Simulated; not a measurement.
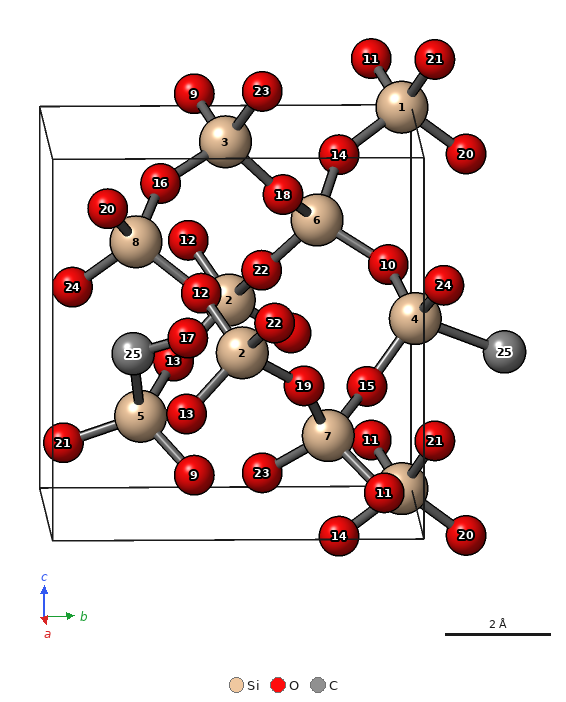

Fig. 1: The starting structure (ball-and-stick view of the cell of the calculation, seen at an oblique angle; bonded neighbours outside the cell are drawn too; atoms are numbered from 1 in the order of the input). An atom can appear more than once, as a periodic image.

## Run report: Si8CO16 (charge +2), geometry relaxation (part 1 of 4)

System: Si8CO16 (defect cell, 25 atoms in the cell, total charge +2).
Method: DFT PBE, scalar-relativistic, plane waves, PAW, no spin polarisation.

The structure derives from a Materials Project entry. It belongs to a series of runs on one base structure; here: C interstitial, charge +2, atoms relaxed at the host's cell. Figures and captions count atoms from 1; the log counts them from 0 in places.

### The program's output
```
Engine: dft, x86_64-unknown-linux-gnu
Pseudopotentials: kind: paw
Pseudopotential: Si, paw, valence charge 4, recommended cutoff 420 eV (normal), Si.paw
Pseudopotential: O, paw, valence charge 6, recommended cutoff 420 eV (normal), O.paw
Pseudopotential: C, paw, valence charge 4, recommended cutoff 420 eV (normal), C.paw
Functional definition: PBE
  parameter kappa = 0.804
  parameter beta = 0.06672455060314922
  exchange = pbe_x(kappa = kappa, mu = beta*pi^2/3)
  correlation = pbe_c(beta = beta)
Crystal: 25 atoms, lattice volume = 372.474 Å³
Basis set: ecut = 420 eV, 7285 PW (Γ), exchange–correlation on 96×96×100 points (8 copies of the dense FFT grid, shifted against one another)
Bands: 90, of which v1, the nominal top of the filled ones, is band 65 counted from 1 (64 counted from 0)
Symmetry: 1 space group operations
Space group: P1 (ITA 1), of the structure as read, at distance tolerance 7.2e-5 Å
k-points: 4 of 8 (time reversal used)
Non-local potential: Si, projectors of the file, l = 0: 2, l = 1: 2, l = 2: 2
Non-local potential: O, projectors of the file, l = 0: 2, l = 1: 2, l = 2: 1
Non-local potential: C, projectors of the file, l = 0: 2, l = 1: 2, l = 2: 1
PAW form: soft (Blöchl's): semilocal exchange-correlation on the pseudo side does not see the compensation charge
PAW one-centre angular grid: Si, 110 points (default); XC on 64 Gauss nodes
PAW one-centre angular grid: O, 110 points (default); XC on 64 Gauss nodes
PAW one-centre angular grid: C, 110 points (default); XC on 64 Gauss nodes
Initial density: superposition of atomic densities (neutral atoms scaled as one to the charged cell's electrons: chi_scale 0, normalization atom), corrected by the library's trained network
Initial wavefunctions: pseudopotential atomic-orbital guess
Functional: x = pbe(κ = 0.804, μ = 0.2195149727645171), c = pbe(β = 0.06672455060314922)
SCF iter   1: F=—  HF=-14446.872508 eV  |F-HF|=—  |Δ(HF+E_count)|=         —  Δρ=4.32e-2  dr2=1.00e1  ethr=1.77e-3  ⟨swp⟩=7.2  Hψ=1806  notcnv=0  defer=46
preconditioner: auto → Resta (q_TF=auto, 2.289 Å⁻¹)  ε∞=2.8  [insulator: Δε(μ)=2.996 eV  Ē_g=16.450 eV  σ=0.010 eV  W_gap=1.00  n_scr=80 (ndim 8)  ℏωp=21.9 eV  f_vac=0.229  D(μ)=0.00/eV (n_scr^D=0)  ε∞_Penn≈2.8]
SCF iter   2: F=—  HF=-14443.994390 eV  |F-HF|=—  |Δ(HF+E_count)|=    2.88e0  Δρ=1.74e-2  dr2=9.36e-1  ethr=1.77e-3  ⟨swp⟩=4.0  Hψ=720  notcnv=0  defer=80
SCF iter   3: F=—  HF=-14443.805860 eV  |F-HF|=—  |Δ(HF+E_count)|=   1.89e-1  Δρ=9.49e-3  dr2=4.23e-1  ethr=7.20e-4  ⟨swp⟩=3.0  Hψ=716  notcnv=0  defer=80
SCF iter   4: F=—  HF=-14443.770757 eV  |F-HF|=—  |Δ(HF+E_count)|=   3.51e-2  Δρ=9.38e-3  dr2=2.89e-1  ethr=3.26e-4  ⟨swp⟩=3.0  Hψ=712  notcnv=0  defer=80
SCF iter   5: F=—  HF=-14443.736589 eV  |F-HF|=—  |Δ(HF+E_count)|=   3.42e-2  Δρ=2.69e-3  dr2=3.25e-2  ethr=2.22e-4  ⟨swp⟩=2.5  Hψ=565  notcnv=0  defer=80
SCF iter   6: F=—  HF=-14443.731697 eV  |F-HF|=—  |Δ(HF+E_count)|=   4.89e-3  Δρ=1.48e-3  dr2=7.42e-3  ethr=2.50e-5  ⟨swp⟩=3.5  Hψ=580  notcnv=0  defer=80
SCF iter   7: F=—  HF=-14443.731283 eV  |F-HF|=—  |Δ(HF+E_count)|=   4.13e-4  Δρ=4.84e-4  dr2=8.88e-4  ethr=5.71e-6  ⟨swp⟩=2.8  Hψ=574  notcnv=0  defer=80
SCF iter   8: F=—  HF=-14443.731455 eV  |F-HF|=—  |Δ(HF+E_count)|=   1.72e-4  Δρ=2.68e-4  dr2=4.01e-4  ethr=6.83e-7  ⟨swp⟩=2.0  Hψ=560  notcnv=0  defer=80
SCF iter   9: F=—  HF=-14443.731432 eV  |F-HF|=—  |Δ(HF+E_count)|=   2.26e-5  Δρ=1.01e-4  dr2=6.40e-5  ethr=3.08e-7  ⟨swp⟩=1.0  Hψ=280  notcnv=0  defer=80
SCF iter  10: F=-14443.731431 eV  HF=-14443.731433 eV  |F-HF|=1.51e-6  |Δ(HF+E_count)|=   3.21e-7  Δρ=3.40e-5  dr2=3.74e-6  ethr=1.20e-8  ⟨swp⟩=22.8  Hψ=3987  notcnv=0
SCF 1 converged in 10 iterations: F = -14443.731431 eV  dr2 = 3.74e-6
  greatest PAW one-centre occupation: 0.892 electrons in one spin orbital (limit 2), on the O atom at site 16 (counted from 0), in its partial waves of l = 0
relax step   1: F+E_penalty+E_count = -14443.73143122 eV  Δ(F+E_penalty+E_count) = +0.000e0 eV  max|allowed force component| = 4.544e0 eV/Å  Δτ_max = 0.0000 Å  (10 SCF iters, dr2 threshold 1.56e-5 eV, accepted)
Initial density: handed on by an earlier stage of this run
Initial wavefunctions: those handed on with the density
iter 1 solved again at ethr=1.21e-4 eV; its pass at ethr=3.10e-3 eV (dr2=1.57e-1 eV) is discarded
SCF iter   1: F=—  HF=-14444.111005 eV  |F-HF|=—  |Δ(HF+E_count)|=         —  Δρ=7.10e-3  dr2=1.59e-1  ethr=1.21e-4  ⟨swp⟩=2.0  Hψ=1235  notcnv=0  defer=73
preconditioner: auto → Resta (q_TF=auto, 2.289 Å⁻¹)  ε∞=2.9  [insulator: Δε(μ)=0.624 eV  Ē_g=16.002 eV  σ=0.010 eV  W_gap=1.00  n_scr=80 (ndim 8)  ℏωp=21.9 eV  f_vac=0.242  D(μ)=0.00/eV (n_scr^D=0)  ε∞_Penn≈2.9]
SCF iter   2: F=—  HF=-14444.080413 eV  |F-HF|=—  |Δ(HF+E_count)|=   3.06e-2  Δρ=3.77e-3  dr2=3.11e-2  ethr=1.21e-4  ⟨swp⟩=3.2  Hψ=600  notcnv=0  defer=73
SCF iter   3: F=—  HF=-14444.075523 eV  |F-HF|=—  |Δ(HF+E_count)|=   4.89e-3  Δρ=1.85e-3  dr2=8.23e-3  ethr=2.39e-5  ⟨swp⟩=3.0  Hψ=651  notcnv=0  defer=73
SCF iter   4: F=—  HF=-14444.074636 eV  |F-HF|=—  |Δ(HF+E_count)|=   8.88e-4  Δρ=1.03e-3  dr2=3.47e-3  ethr=6.33e-6  ⟨swp⟩=3.0  Hψ=587  notcnv=0  defer=73
SCF iter   5: F=—  HF=-14444.074111 eV  |F-HF|=—  |Δ(HF+E_count)|=   5.25e-4  Δρ=2.44e-4  dr2=1.31e-4  ethr=2.67e-6  ⟨swp⟩=2.5  Hψ=408  notcnv=0  defer=73
SCF iter   6: F=-14444.074124 eV  HF=-14444.074135 eV  |F-HF|=1.13e-5  |Δ(HF+E_count)|=   2.45e-5  Δρ=9.14e-5  dr2=2.90e-5  ethr=7.69e-8  ⟨swp⟩=20.8  Hψ=3831  notcnv=0
SCF 2 converged in 6 iterations: F = -14444.074124 eV  dr2 = 2.90e-5
  greatest PAW one-centre occupation: 0.895 electrons in one spin orbital (limit 2), on the O atom at site 16 (counted from 0), in its partial waves of l = 0
relax step   2: F+E_penalty+E_count = -14444.07412369 eV  Δ(F+E_penalty+E_count) = -3.427e-1 eV  max|allowed force component| = 2.436e0 eV/Å  Δτ_max = 0.0621 Å  (6 SCF iters, dr2 threshold 1.00e-4 eV, accepted)
[... from here on the SCF iterations and repeated set-up lines of each step are left out, up to the last step ...]
SCF 3 converged in 7 iterations: F = -14444.575175 eV  dr2 = 8.79e-6
relax step   3: F+E_penalty+E_count = -14444.57517494 eV  Δ(F+E_penalty+E_count) = -5.011e-1 eV  max|allowed force component| = 2.408e0 eV/Å  Δτ_max = 0.1969 Å  (7 SCF iters, dr2 threshold 1.00e-4 eV, accepted)
SCF 4 converged in 6 iterations: F = -14444.693335 eV  dr2 = 3.09e-5
relax step   4: F+E_penalty+E_count = -14444.69333513 eV  Δ(F+E_penalty+E_count) = -1.182e-1 eV  max|allowed force component| = 1.632e0 eV/Å  Δτ_max = 0.1906 Å  (6 SCF iters, dr2 threshold 1.00e-4 eV, accepted)
SCF 5 converged in 6 iterations: F = -14444.767730 eV  dr2 = 1.82e-5
relax step   5: F+E_penalty+E_count = -14444.76773024 eV  Δ(F+E_penalty+E_count) = -7.440e-2 eV  max|allowed force component| = 1.138e0 eV/Å  Δτ_max = 0.1836 Å  (6 SCF iters, dr2 threshold 1.00e-4 eV, accepted)
SCF 6 converged in 7 iterations: F = -14444.831903 eV  dr2 = 5.63e-6
relax step   6: F+E_penalty+E_count = -14444.83190324 eV  Δ(F+E_penalty+E_count) = -6.417e-2 eV  max|allowed force component| = 2.510e0 eV/Å  Δτ_max = 0.1994 Å  (7 SCF iters, dr2 threshold 1.00e-4 eV, accepted)
SCF 7 converged in 7 iterations: F = -14445.050976 eV  dr2 = 1.91e-5
relax step   7: F+E_penalty+E_count = -14445.05097590 eV  Δ(F+E_penalty+E_count) = -2.191e-1 eV  max|allowed force component| = 1.178e0 eV/Å  Δτ_max = 0.2000 Å  (7 SCF iters, dr2 threshold 1.00e-4 eV, accepted)
SCF 8 converged in 7 iterations: F = -14445.150395 eV  dr2 = 1.30e-5
relax step   8: F+E_penalty+E_count = -14445.15039453 eV  Δ(F+E_penalty+E_count) = -9.942e-2 eV  max|allowed force component| = 7.741e-1 eV/Å  Δτ_max = 0.1930 Å  (7 SCF iters, dr2 threshold 1.00e-4 eV, accepted)
SCF 9 converged in 6 iterations: F = -14445.242546 eV  dr2 = 1.13e-5
relax step   9: F+E_penalty+E_count = -14445.24254604 eV  Δ(F+E_penalty+E_count) = -9.215e-2 eV  max|allowed force component| = 9.573e-1 eV/Å  Δτ_max = 0.0994 Å  (6 SCF iters, dr2 threshold 1.00e-4 eV, accepted)
SCF 10 converged in 7 iterations: F = -14445.362487 eV  dr2 = 6.81e-6
relax step  10: F+E_penalty+E_count = -14445.36248686 eV  Δ(F+E_penalty+E_count) = -1.199e-1 eV  max|allowed force component| = 1.650e0 eV/Å  Δτ_max = 0.1956 Å  (7 SCF iters, dr2 threshold 1.00e-4 eV, accepted)
SCF 11 converged in 6 iterations: F = -14445.431134 eV  dr2 = 1.11e-5
relax step  11: F+E_penalty+E_count = -14445.43113436 eV  Δ(F+E_penalty+E_count) = -6.865e-2 eV  max|allowed force component| = 5.951e-1 eV/Å  Δτ_max = 0.0859 Å  (6 SCF iters, dr2 threshold 1.00e-4 eV, accepted)
SCF 12 converged in 7 iterations: F = -14445.566148 eV  dr2 = 1.18e-5
relax step  12: F+E_penalty+E_count = -14445.56614760 eV  Δ(F+E_penalty+E_count) = -1.350e-1 eV  max|allowed force component| = 2.762e-1 eV/Å  Δτ_max = 0.2000 Å  (7 SCF iters, dr2 threshold 4.61e-5 eV, accepted)
SCF 13 converged in 8 iterations: F = -14445.684610 eV  dr2 = 5.18e-7
relax step  13: F+E_penalty+E_count = -14445.68460984 eV  Δ(F+E_penalty+E_count) = -1.185e-1 eV  max|allowed force component| = 2.219e-1 eV/Å  Δτ_max = 0.2000 Å  (8 SCF iters, dr2 threshold 9.93e-6 eV, accepted)
SCF 14 converged in 6 iterations: F = -14445.693121 eV  dr2 = 5.94e-6
relax step  14: F+E_penalty+E_count = -14445.69312130 eV  Δ(F+E_penalty+E_count) = -8.511e-3 eV  max|allowed force component| = 3.610e-1 eV/Å  Δτ_max = 0.0686 Å  (6 SCF iters, dr2 threshold 1.06e-5 eV, accepted)
SCF 15 converged in 6 iterations: F = -14445.780856 eV  dr2 = 2.10e-5
relax step  15: F+E_penalty+E_count = -14445.78085606 eV  Δ(F+E_penalty+E_count) = -8.773e-2 eV  max|allowed force component| = 1.800e-1 eV/Å  Δτ_max = 0.2000 Å  (6 SCF iters, dr2 threshold 8.41e-5 eV, accepted)
SCF 16 converged in 7 iterations: F = -14445.831438 eV  dr2 = 7.62e-6
relax step  16: F+E_penalty+E_count = -14445.83143829 eV  Δ(F+E_penalty+E_count) = -5.058e-2 eV  max|allowed force component| = 1.780e-1 eV/Å  Δτ_max = 0.2000 Å  (7 SCF iters, dr2 threshold 8.05e-6 eV, accepted)
SCF 17 converged in 7 iterations: F = -14445.778398 eV  dr2 = 4.78e-6
relax step  17: F+E_penalty+E_count = -14445.77839837 eV  Δ(F+E_penalty+E_count) = +5.304e-2 eV  max|allowed force component| = 1.151e0 eV/Å  Δτ_max = 0.2000 Å  (7 SCF iters, dr2 threshold 7.87e-6 eV, rejected (line search))
SCF 18 converged in 9 iterations: F = -14445.846808 eV  dr2 = 2.61e-8
relax step  18: F+E_penalty+E_count = -14445.84680764 eV  Δ(F+E_penalty+E_count) = -1.537e-2 eV  max|allowed force component| = 5.146e-2 eV/Å  Δτ_max = 0.1000 Å  (9 SCF iters, accepted)
SCF 19 converged in 8 iterations: F = -14445.848045 eV  dr2 = 6.60e-8
relax step  19: F+E_penalty+E_count = -14445.84804550 eV  Δ(F+E_penalty+E_count) = -1.238e-3 eV  max|allowed force component| = 2.753e-2 eV/Å  Δτ_max = 0.0339 Å  (8 SCF iters, accepted)
SCF iter   1: F=—  HF=-14445.850433 eV  |F-HF|=—  |Δ(HF+E_count)|=         —  Δρ=1.63e-3  dr2=6.75e-3  ethr=5.34e-5  ⟨swp⟩=3.0  Hψ=793  notcnv=0  defer=84
preconditioner: auto → Resta (q_TF=auto, 2.289 Å⁻¹)  ε∞=2.9  [insulator: Δε(μ)=3.651 eV  Ē_g=15.972 eV  σ=0.010 eV  W_gap=1.00  n_scr=80 (ndim 8)  ℏωp=21.9 eV  f_vac=0.239  D(μ)=0.00/eV (n_scr^D=0)  ε∞_Penn≈2.9]
SCF iter   2: F=—  HF=-14445.848609 eV  |F-HF|=—  |Δ(HF+E_count)|=   1.82e-3  Δρ=8.34e-4  dr2=1.73e-3  ethr=5.19e-6  ⟨swp⟩=1.2  Hψ=471  notcnv=0  defer=84
SCF iter   3: F=—  HF=-14445.848164 eV  |F-HF|=—  |Δ(HF+E_count)|=   4.45e-4  Δρ=1.53e-4  dr2=4.74e-5  ethr=1.33e-6  ⟨swp⟩=2.0  Hψ=505  notcnv=0  defer=84
SCF iter   4: F=—  HF=-14445.848244 eV  |F-HF|=—  |Δ(HF+E_count)|=   7.97e-5  Δρ=8.68e-5  dr2=2.03e-5  ethr=3.64e-8  ⟨swp⟩=2.0  Hψ=536  notcnv=0  defer=84
SCF iter   5: F=—  HF=-14445.848241 eV  |F-HF|=—  |Δ(HF+E_count)|=   2.85e-6  Δρ=1.98e-5  dr2=1.23e-6  ethr=1.57e-8  ⟨swp⟩=2.0  Hψ=536  notcnv=0  defer=84
SCF iter   6: F=—  HF=-14445.848241 eV  |F-HF|=—  |Δ(HF+E_count)|=   1.67e-7  Δρ=1.17e-5  dr2=4.27e-7  ethr=9.47e-10  ⟨swp⟩=2.0  Hψ=422  notcnv=0  defer=84
SCF iter   7: F=-14445.848241 eV  HF=-14445.848241 eV  |F-HF|=3.21e-8  |Δ(HF+E_count)|=   3.89e-8  Δρ=3.13e-6  dr2=3.06e-8  ethr=7.69e-11  ⟨swp⟩=16.5  Hψ=3153  notcnv=0
SCF 20 converged in 7 iterations: F = -14445.848241 eV  dr2 = 3.06e-8
relax step  20: F+E_penalty+E_count = -14445.84824097 eV  Δ(F+E_penalty+E_count) = -1.955e-4 eV  max|allowed force component| = 7.459e-3 eV/Å  Δτ_max = 0.0165 Å  (7 SCF iters, accepted)
```

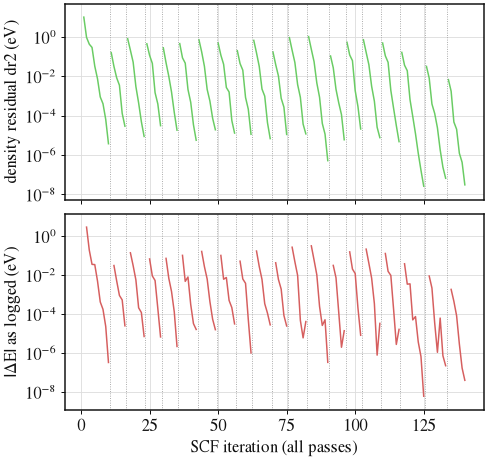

Fig. 2: Convergence of the self-consistent field: density residual dr2 and size of the energy change against the SCF iteration. The dotted lines part the SCF passes of the relaxation: geometry steps, rejected trials and re-solves on a re-selected basis. The 20 passes take 6 to 10 iterations each, 140 in all.

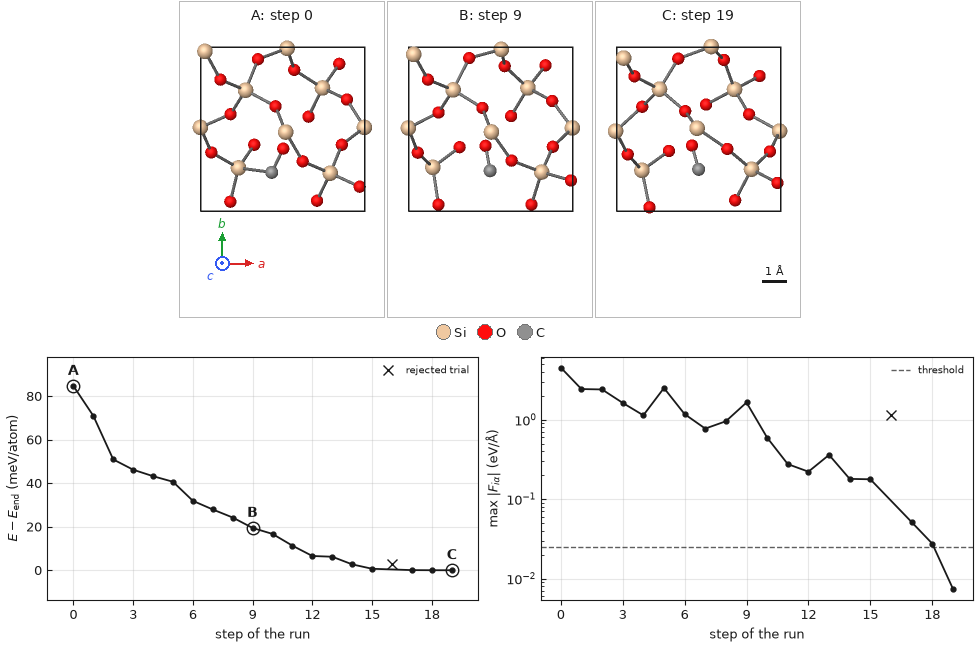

Fig. 3: Frames of the relaxation (ball-and-stick view of the cell of the calculation, along the c axis) above the curves, on which the letters mark them (the first geometry is step 0 here and step 1 in the log).

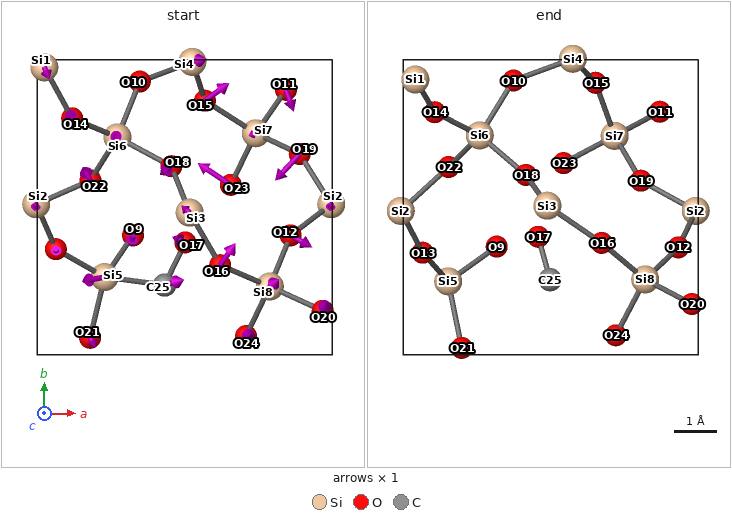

Fig. 4: Before (left) and after (right) the relaxation, at one scale (ball-and-stick view of the cell of the calculation, along the c axis). The pink arrows give the displacements, at true length. O23 moves most: 0.96 Å. Largest moves by element: O 0.96 Å, Si 0.87 Å, C 0.67 Å. The cell stays as it was. Among the contacts that change: Si5–C25 2.033 → 3.539 Å, Si5–O20 3.296 → 1.831 Å, Si1–Si5 3.000 → 2.521 Å, Si1–O20 1.626 → 1.801 Å. New bonds form: Si5–O20 (3.30 → 1.83 Å). Bonds break: Si5–C25 (2.03 → 3.54 Å). Among the angles that change: Si4–C25–O17 119.2° → 177.8°, Si1–O21–Si5 134.3° → 99.9°, Si3–O9–Si5 148.8° → 171.2°. After 19 geometry steps the energy has fallen by 84.7 meV per atom. The largest force component goes from 4.5 to 0.0075 eV/Å. The line search rejected the trial step at point 16 (counted from 0) and went back. (Atoms are counted from 1 in the order of the input.)

```
SCF converged after 7 iterations
Free energy (F): -14445.848241 eV
Harris-Foulkes:  -14445.848241 eV  (|F-HF|=3.21e-8)
Internal energy: -14445.848241 eV  (E = F + TS)
E sigma→0 (E₀):  -14445.848241 eV
Fermi energy:    2.840085 eV
--- Per-component energies (eV) ---
  E_band       = -796.203547
  E_kinetic    = 3259.652426
  E_local      = -9368.983143  (includes V_loc(G=0)·N_el)
  E_nonlocal   = 981.848607
  E_hartree    = 3433.399035
  E_xc         = -1655.971294
  E_vxc        = -1921.928506  (∫ρ·V_xc dr)
  E_paw        = -6743.867527  (= ΣΔE_a)
  E_vpaw       = -613.630737  (= ΣTr[D̂ρ^β])
  E_aug_tail   = 0.040919  (compensation charges beyond the density's cutoff)
  E_ewald      = -4351.967265
  E_smearing   = -0.000000  (= −TS)
  E_closure    = 0.000000  (closes the sum)
  E_deformation_potential = 19.975925  (in the stress; not in F)
  Σ components = -14445.848241   (vs F -14445.848241, Δ=0.00e0)
```

The PBE relaxation behind this (25 atoms in its input) took 59 s of wall time on 4 threads of Intel Xeon 6975P-C (Granite Rapids), with a peak memory of 0.96 GiB. The command was `dft run input.yaml --threads 4 --pin off --max-ram 10240MiB --backend cpu --events-out ev --progress --plain --runs-dir out`. The machine was shared with other jobs. The program was a development build.
